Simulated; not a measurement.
# KBr (Fm-3m): phonons and vibrational spectra

Wanted: phonon frequencies of KBr (Fm-3m) and what follows from them.

Method: DFT PBE, scalar-relativistic, plane waves, PAW.

### 1. The starting structure

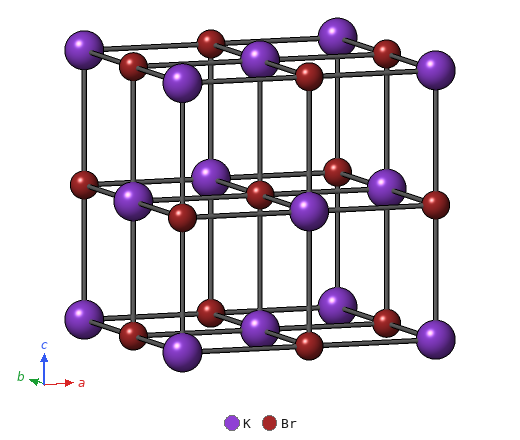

The starting structure, seen slightly off an axis (potassium purple, bromine red). This picture shows the conventional cell, with its axes. Some periodic images of atoms are drawn too.

### 2. Relaxation

Harmonic phonons are second derivatives at a point where the forces vanish, and they are wanted at zero stress, so atoms and cell are relaxed first.

File input.yaml:

```yaml
crystal:
  lattice:
    - [0.0, 3.3, 3.3]
    - [3.3, 0.0, 3.3]
    - [3.3, 3.3, 0.0]
  atoms:
    - { symbol: K, position: [0.0, 0.0, 0.0] }
    - { symbol: Br, position: [0.5, 0.5, 0.5] }
kpoints:
  mp_grid: { grid: [6, 6, 6] }
hamiltonian:
  xc: pbe
scf:
  occupations: { method: gaussian, width: 0.02 }
output:
  forces: true
  stress: true
  eigenvalues: true
relax:
  adjacent_minimum: "off"
  f_tol: 0.005
  max_steps: 80
  cell: { stress_tol: 0.05 }
```

On the command line:

```
> dft run input.yaml --threads 4 --pin off --max-ram 7168MiB --backend cpu --events-out ev --progress --plain --runs-dir out
```

Numbers of over 12 decimals in the logs are rounded to 6 here.

Log:

```text
Engine: dft, aarch64-unknown-linux-gnu
Pseudopotentials: kind: paw
Pseudopotential: K, paw, valence charge 9, recommended cutoff 420 eV (normal), K.paw
Pseudopotential: Br, paw, valence charge 7, recommended cutoff 420 eV (normal), Br.paw
Functional definition: PBE
  parameter kappa = 0.804
  parameter beta = 0.066725
  exchange = pbe_x(kappa = kappa, mu = beta*pi^2/3)
  correlation = pbe_c(beta = beta)
Crystal: 2 atoms, lattice volume = 71.874 Å³
Basis set: ecut = 420 eV, 1411 PW (Γ), exchange–correlation on 64×64×64 points (8 copies of the dense FFT grid, shifted against one another)
Bands: 12, of which v1, the nominal top of the filled ones, is band 8 counted from 1 (7 counted from 0)
Symmetry: 48 space group operations
Space group: Fm-3m (ITA 225), of the structure as read, at distance tolerance 4.2e-5 Å
k-points: 16 of 216
Non-local potential: K, projectors of the file, l = 0: 3, l = 1: 2, l = 2: 2
Non-local potential: Br, projectors of the file, l = 0: 2, l = 1: 2, l = 2: 2
PAW form: soft (Blöchl's): semilocal exchange-correlation on the pseudo side does not see the compensation charge
PAW one-centre angular grid: K, 110 points (default); XC on 64 Gauss nodes
PAW one-centre angular grid: Br, 110 points (default); XC on 64 Gauss nodes
Initial density: superposition of atomic densities (neutral atoms: chi_scale 0, normalization atom), corrected by the library's trained network
Initial wavefunctions: pseudopotential atomic-orbital guess
Functional: x = pbe(κ = 0.804, μ = 0.219515), c = pbe(β = 0.066725)
SCF iter   1: F=—  HF=-4324.496718 eV  |F-HF|=—  |Δ(HF+E_count)|=         —  Δρ=1.61e-4  dr2=9.74e-6  ethr=1.77e-3  ⟨swp⟩=6.8  Hψ=1332  notcnv=0
preconditioner: auto → none  [insulator: Δε(μ)=4.426 eV  Ē_g=14.771 eV  σ=0.020 eV  W_gap=1.00  n_scr=14 (ndim 8)  ℏωp=16.4 eV  f_vac=0.056  D(μ)=0.00/eV (n_scr^D=0)  ε∞_Penn≈2.2]
SCF iter   2: F=—  HF=-4324.496539 eV  |F-HF|=—  |Δ(HF+E_count)|=   1.79e-4  Δρ=2.21e-4  dr2=6.19e-5  ethr=6.09e-8  ⟨swp⟩=3.6  Hψ=624  notcnv=0
SCF iter   3: F=—  HF=-4324.496527 eV  |F-HF|=—  |Δ(HF+E_count)|=   1.22e-5  Δρ=7.82e-5  dr2=5.74e-6  ethr=6.09e-8  ⟨swp⟩=2.0  Hψ=304  notcnv=0
SCF iter   4: F=—  HF=-4324.496533 eV  |F-HF|=—  |Δ(HF+E_count)|=   6.00e-6  Δρ=3.52e-5  dr2=1.45e-6  ethr=3.59e-8  ⟨swp⟩=2.0  Hψ=304  notcnv=0
SCF iter   5: F=—  HF=-4324.496532 eV  |F-HF|=—  |Δ(HF+E_count)|=   2.04e-7  Δρ=1.55e-5  dr2=2.86e-7  ethr=9.07e-9  ⟨swp⟩=2.0  Hψ=239  notcnv=0
SCF iter   6: F=-4324.496532 eV  HF=-4324.496532 eV  |F-HF|=4.27e-8  |Δ(HF+E_count)|=   7.40e-8  Δρ=6.46e-6  dr2=5.18e-8  ethr=6.25e-10  ⟨swp⟩=2.9  Hψ=725  notcnv=0
SCF 1 converged in 6 iterations: F = -4324.496532 eV  dr2 = 5.18e-8
  greatest PAW one-centre occupation: 0.987 electrons in one spin orbital (limit 2), on the K atom at site 0 (counted from 0), in its partial waves of l = 0
relax step   1: F+E_penalty+E_count = -4324.49653220 eV  Δ(F+E_penalty+E_count) = +0.000e0 eV  max|allowed force component| = 9.286e-30 eV/Å  Δτ_max = 0.0000 Å  P = +0.718 GPa  Ω = 71.874 Å³  (6 SCF iters, dr2 threshold 1.00e-7 eV, accepted)
Crystal: 2 atoms, lattice volume = 73.461 Å³
Basis set: ecut = 420 eV, 1459 PW (Γ), exchange–correlation on 64×64×64 points (8 copies of the dense FFT grid, shifted against one another)
Initial density: handed on by an earlier stage of this run
Initial wavefunctions: those handed on with the density
iter 1 solved again at ethr=2.01e-6 eV; its pass at ethr=3.10e-3 eV (dr2=3.21e-4 eV) is discarded
SCF iter   1: F=—  HF=-4324.501986 eV  |F-HF|=—  |Δ(HF+E_count)|=         —  Δρ=4.61e-4  dr2=4.06e-4  ethr=2.01e-6  ⟨swp⟩=2.2  Hψ=1563  notcnv=0
preconditioner: auto → none  [insulator: Δε(μ)=4.401 eV  Ē_g=14.733 eV  σ=0.020 eV  W_gap=1.00  n_scr=14 (ndim 8)  ℏωp=16.2 eV  f_vac=0.079  D(μ)=0.00/eV (n_scr^D=0)  ε∞_Penn≈2.2]
SCF iter   2: F=—  HF=-4324.501826 eV  |F-HF|=—  |Δ(HF+E_count)|=   1.60e-4  Δρ=2.12e-4  dr2=3.54e-5  ethr=2.01e-6  ⟨swp⟩=2.0  Hψ=350  notcnv=0
SCF iter   3: F=—  HF=-4324.501825 eV  |F-HF|=—  |Δ(HF+E_count)|=   1.48e-6  Δρ=8.92e-5  dr2=5.93e-6  ethr=2.21e-7  ⟨swp⟩=2.7  Hψ=313  notcnv=0
SCF iter   4: F=-4324.501828 eV  HF=-4324.501828 eV  |F-HF|=1.07e-7  |Δ(HF+E_count)|=   3.25e-6  Δρ=1.16e-5  dr2=1.73e-7  ethr=1.25e-9  ⟨swp⟩=4.1  Hψ=1121  notcnv=0
SCF 2 converged in 4 iterations: F = -4324.501828 eV  dr2 = 1.73e-7
relax step   2: F+E_penalty+E_count = -4324.50182802 eV  Δ(F+E_penalty+E_count) = -5.296e-3 eV  max|allowed force component| = 3.780e-30 eV/Å  Δτ_max = 0.0000 Å  P = +0.369 GPa  Ω = 73.461 Å³  energy of the carried Pulay correction = -5.350e-5 eV  (4 SCF iters, dr2 threshold 2.00e-7 eV, accepted)
Crystal: 2 atoms, lattice volume = 75.221 Å³
iter 1 solved again at ethr=2.42e-6 eV; its pass at ethr=3.10e-3 eV (dr2=3.87e-4 eV) is discarded
SCF iter   1: F=—  HF=-4324.504109 eV  |F-HF|=—  |Δ(HF+E_count)|=         —  Δρ=4.97e-4  dr2=4.90e-4  ethr=2.42e-6  ⟨swp⟩=2.4  Hψ=1592  notcnv=0
preconditioner: auto → none  [insulator: Δε(μ)=4.342 eV  Ē_g=14.686 eV  σ=0.020 eV  W_gap=1.00  n_scr=14 (ndim 8)  ℏωp=16.0 eV  f_vac=0.084  D(μ)=0.00/eV (n_scr^D=0)  ε∞_Penn≈2.2]
SCF iter   2: F=—  HF=-4324.503920 eV  |F-HF|=—  |Δ(HF+E_count)|=   1.89e-4  Δρ=2.33e-4  dr2=4.45e-5  ethr=2.42e-6  ⟨swp⟩=2.0  Hψ=352  notcnv=0
SCF iter   3: F=—  HF=-4324.503916 eV  |F-HF|=—  |Δ(HF+E_count)|=   4.04e-6  Δρ=9.78e-5  dr2=7.46e-6  ethr=2.78e-7  ⟨swp⟩=2.9  Hψ=318  notcnv=0
SCF iter   4: F=—  HF=-4324.503921 eV  |F-HF|=—  |Δ(HF+E_count)|=   4.43e-6  Δρ=1.27e-5  dr2=2.20e-7  ethr=4.66e-8  ⟨swp⟩=2.7  Hψ=316  notcnv=0
SCF iter   5: F=-4324.503921 eV  HF=-4324.503921 eV  |F-HF|=2.44e-8  |Δ(HF+E_count)|=   1.93e-7  Δρ=3.54e-6  dr2=9.44e-9  ethr=1.25e-9  ⟨swp⟩=5.6  Hψ=932  notcnv=0
SCF 3 converged in 5 iterations: F = -4324.503921 eV  dr2 = 9.44e-9
relax step   3: F+E_penalty+E_count = -4324.50392082 eV  Δ(F+E_penalty+E_count) = -2.093e-3 eV  max|allowed force component| = 3.197e-30 eV/Å  Δτ_max = 0.0000 Å  P = +0.030 GPa  Ω = 75.221 Å³  energy of the carried Pulay correction = -1.115e-4 eV  (5 SCF iters, dr2 threshold 2.00e-7 eV, accepted)
Initial wavefunctions: pseudopotential atomic-orbital guess (no wavefunctions were taken with the density)
iter 1 solved again at ethr=1.28e-6 eV; its pass at ethr=3.10e-3 eV (dr2=2.04e-4 eV) is discarded
SCF iter   1: F=—  HF=-4324.504016 eV  |F-HF|=—  |Δ(HF+E_count)|=         —  Δρ=2.01e-5  dr2=4.73e-8  ethr=1.28e-6  ⟨swp⟩=3.2  Hψ=1827  notcnv=0
eigensolver tolerance schedule: the retry pair's looser diagonalisation over-reported the residual by 4319.12 of it (diagonalisation noise at an unbounded share of the residual, at the tolerance the schedule requests for it); recorded, not acted on — ethr = c·dr2/N_el stays at c = 1.0e-1
preconditioner: auto → none  [insulator: Δε(μ)=4.316 eV  Ē_g=14.684 eV  σ=0.020 eV  W_gap=1.00  n_scr=14 (ndim 8)  ℏωp=16.0 eV  f_vac=0.084  D(μ)=0.00/eV (n_scr^D=0)  ε∞_Penn≈2.2]
SCF iter   2: F=—  HF=-4324.504015 eV  |F-HF|=—  |Δ(HF+E_count)|=   1.51e-6  Δρ=1.07e-5  dr2=1.37e-8  ethr=2.96e-10  ⟨swp⟩=3.1  Hψ=415  notcnv=0
SCF iter   3: F=—  HF=-4324.504015 eV  |F-HF|=—  |Δ(HF+E_count)|=   6.13e-7  Δρ=2.44e-6  dr2=3.29e-9  ethr=8.59e-11  ⟨swp⟩=2.0  Hψ=320  notcnv=0
SCF iter   4: F=—  HF=-4324.504015 eV  |F-HF|=—  |Δ(HF+E_count)|=   1.39e-8  Δρ=7.68e-7  dr2=2.67e-10  ethr=2.06e-11  ⟨swp⟩=2.9  Hψ=311  notcnv=0
SCF iter   5: F=—  HF=-4324.504015 eV  |F-HF|=—  |Δ(HF+E_count)|=  8.00e-11  Δρ=1.25e-7  dr2=2.09e-11  ethr=1.67e-12  ⟨swp⟩=2.0  Hψ=272  notcnv=0
SCF iter   6: F=-4324.504015 eV  HF=-4324.504015 eV  |F-HF|=0.00e0  |Δ(HF+E_count)|=    0.00e0  Δρ=3.26e-8  dr2=8.00e-13  ethr=1.00e-12  ⟨swp⟩=6.0  Hψ=780  notcnv=0
SCF 4 converged in 6 iterations: F = -4324.504015 eV  dr2 = 8.00e-13
relax step   4: F+E_penalty+E_count = -4324.50401514 eV  Δ(F+E_penalty+E_count) = -9.432e-5 eV  max|allowed force component| = 5.440e-30 eV/Å  Δτ_max = 0.0000 Å  P = +0.028 GPa  Ω = 75.221 Å³  stress off target by 2.80e-2 GPa  SCF on the basis re-selected at this cell (its energy is not comparable with the rows above)  (6 SCF iters)
basis re-selected at this cell: Δ(F+E_penalty+E_count) = -9.432e-5 eV, ΔP = -0.002 GPa vs the last step (what re-selecting the basis moved, of the pressure what is left beyond the Pulay correction that the steps carried, after the strain that the cell walked since its last selection, with what the two solves' SCF thresholds leave and, on support functions, any second-order correction that the steps lacked; it is no m [...]
SCF converged after 6 iterations
Free energy (F): -4324.504015 eV
Harris-Foulkes:  -4324.504015 eV  (|F-HF|=0.00e0)
Internal energy: -4324.504015 eV  (E = F + TS)
E sigma→0 (E₀):  -4324.504015 eV
Fermi energy:    2.928131 eV
--- Per-component energies (eV) ---
  E_band       = -138.740224
  E_kinetic    = 387.951956
  E_local      = -857.264489  (includes V_loc(G=0)·N_el)
  E_nonlocal   = 82.773636
  E_hartree    = 278.741032
  E_xc         = -400.402868
  E_vxc        = -269.346934  (∫ρ·V_xc dr)
  E_paw        = -3028.362876  (= ΣΔE_a)
  E_vpaw       = -40.336476  (= ΣTr[D̂ρ^β])
  E_aug_tail   = -0.000004  (compensation charges beyond the density's cutoff)
  E_ewald      = -787.940401
  E_smearing   = -0.000000  (= −TS)
  E_closure    = 0.000000  (closes the sum)
  Σ components = -4324.504015   (vs F -4324.504015, Δ=0.00e0)
--- Forces (eV/Å), atoms counted from 1 ---
  atom   1  K     -0.00000000     0.00000000     0.00000000
  atom   2  Br     0.00000000    -0.00000000     0.00000000
  max |Σ_I F_I| component: 1.02e-29 eV/Å
--- Stress (GPa, compression-positive) ---
        0.028044      -0.000000      -0.000000
       -0.000000       0.028044      -0.000000
       -0.000000      -0.000000       0.028044
  P = ⅓ Tr σ = 0.0280 GPa (0.280 kbar)
--- Band table (eV; the first three rows and the last of 16) ---
  k-point 0: bands = [... 4 lower, -10.5795, 0.7700, 0.7700, 0.7700, 5.0862, 8.3602, 8.3602, 8.3602]
  k-point 1: bands = [... 4 lower, -10.5157, 0.4329, 0.6911, 0.6911, 5.7142, 8.2110, 8.6685, 8.6685]
  k-point 2: bands = [... 4 lower, -10.4026, -0.0981, 0.5423, 0.5423, 6.8296, 8.3817, 9.4898, 9.4898]
  k-point 15: bands = [... 4 lower, -10.5183, 0.1060, 0.3322, 0.3501, 7.3641, 8.5082, 8.9419, 9.8230]
--- Relaxed structure (3 steps of the walk, 3 accepted, 1 SCFs on fresh bases) ---
  F+E_penalty+E_count = -4324.50401514 eV   max|allowed force component| = 5.440e-30 eV/Å   (the final SCF, on the basis selected at the relaxed cell)
  cell:  # Å, volume = 75.2209 Å³
    - [0, 3.350448, 3.350448]
    - [3.350448, 0, 3.350448]
    - [3.350448, 3.350448, 0]
  atoms:
    - { symbol: K, position: [0, 0, 0] }
    - { symbol: Br, position: [0.5, 0.5, 0.5] }
```

Run time: 1.3 s. Hardware: 4 threads of Arm Neoverse V2, shared host; peak memory 0.32 GiB; 4.1 s of CPU time.

Step by step:

```
step  energy less that of the first step (eV)  largest force component (eV/Å)  pressure (GPa)  volume (Å³)
   1                                   0.0000                          0.0000            0.72        71.87
   2                                  -0.0053                          0.0000            0.37        73.46
   3                                  -0.0074                          0.0000            0.03        75.22
  4*                                  -0.0075                          0.0000            0.03        75.22
```

Relaxation steps marked * repeat the geometry before them on a plane-wave basis chosen anew for their cell, so energy and pressure can jump there.

Forces are held to the 48 operations that the run works with; a distortion that breaks them can't arise in this run.

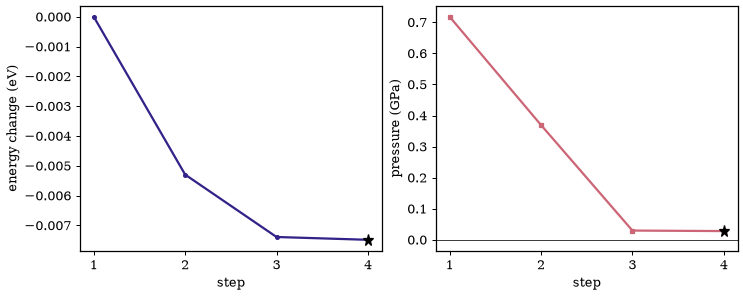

Energy and pressure along the relaxation. Stars mark steps on a basis chosen anew.

```
conventional cell, symmetrised  before  after  change
                         a (Å)   6.600  6.701  +1.5 %
                         b (Å)   6.600  6.701  +1.5 %
                         c (Å)   6.600  6.701  +1.5 %
              volume (Å³/atom)   35.94  37.61  +4.7 %
```

Final coordinates:

```cif
data_structure
_symmetry_space_group_name_H-M 'P 1'
_symmetry_Int_Tables_number 1
_cell_length_a 4.7382
_cell_length_b 4.7382
_cell_length_c 4.7382
_cell_angle_alpha 60.000
_cell_angle_beta 60.000
_cell_angle_gamma 60.000
_cell_volume 75.22
loop_
_atom_site_label
_atom_site_type_symbol
_atom_site_fract_x
_atom_site_fract_y
_atom_site_fract_z
_atom_site_occupancy
K1 K 0.00000 0.00000 0.00000 1
Br2 Br 0.50000 0.50000 0.50000 1
```

Numbers from this step:

| Item | Value |
| --- | --- |
| pressure | 0.02804 GPa |
| gap on the k-mesh | 4.316 eV |
| volume per atom | 37.61 Å³ |
| direct gap on mesh | 4.316 eV |

In this step the volume went from 35.94 to 37.61 Å³/atom.

### 3. Tight relaxation

Phonons need a cell at rest on their own settings, so the relaxation is repeated with tight tolerances on forces and stress on the k mesh and occupations of the first response run.

input.yaml, the sections that differ from step 2:

```yaml
crystal:
  lattice:
    - [0.0, 3.3504479353, 3.3504479353]
    - [3.3504479353, 0.0, 3.3504479353]
    - [3.3504479353, 3.3504479353, 0.0]
  atoms:
    - { symbol: K, position: [0.0, 0.0, 0.0] }
    - { symbol: Br, position: [0.5, 0.5, 0.5] }
scf:
  occupations: { method: fixed }
relax:
  adjacent_minimum: "off"
  f_tol: 0.001
  max_steps: 60
  cell: { stress_tol: 0.01 }
# kpoints, hamiltonian, output: as in step 2
```

Log:

```text
[...]
Crystal: 2 atoms, lattice volume = 75.221 Å³
Basis set: ecut = 420 eV, 1459 PW (Γ), exchange–correlation on 64×64×64 points (8 copies of the dense FFT grid, shifted against one another)
Bands: 12, of which v1, the nominal top of the filled ones, is band 8 counted from 1 (7 counted from 0)
Symmetry: 48 space group operations
[...]
k-points: 16 of 216
[...]
k-point 15: bands = [... 4 lower, -10.5362, 0.0947, 0.3207, 0.3381, 7.3506, 8.4865, 8.9231, 9.8017]
--- Relaxed structure (3 steps of the walk, 3 accepted, 1 SCFs on fresh bases) ---
[...]
cell:  # Å, volume = 75.3772 Å³
    - [0, 3.352767, 3.352767]
    - [3.352767, 0, 3.352767]
    - [3.352767, 3.352767, 0]
  atoms:
    - { symbol: K, position: [0, 0, 0] }
    - { symbol: Br, position: [0.5, 0.5, 0.5] }
[key lines of the parts left out:]
SCF converged after 5 iterations
Free energy (F): -4324.504029 eV
Fermi energy:    0.756782 eV
P = ⅓ Tr σ = -0.0000 GPa (-0.000 kbar)
```

Run time: 1.2 s. Hardware: 4 threads; peak memory 0.31 GiB.

Little changed from the start: no atom moved by 0.005 Å and no cell edge by 0.1 %.

Numbers from this step:

* pressure: -1.63e-5 GPa
* gap on the k-mesh: 4.311 eV
* volume per atom: 37.69 Å³
* direct gap on mesh: 4.311 eV

The forces vanish by symmetry and the pressure is 0.000 GPa, within the tolerances set. The cell now holds 37.69 Å³/atom.

[end of part 1 of 2]

[Logs are printed without paths, hosts, clocks, repeated set-up lines and the standing remarks that a program may print on its own settings, such as how far it seeks lower states.]

[Hosts, paths, dates, database ids (printed as entryN), source tags and the programs' standing remarks are cut or masked in the printed files.]
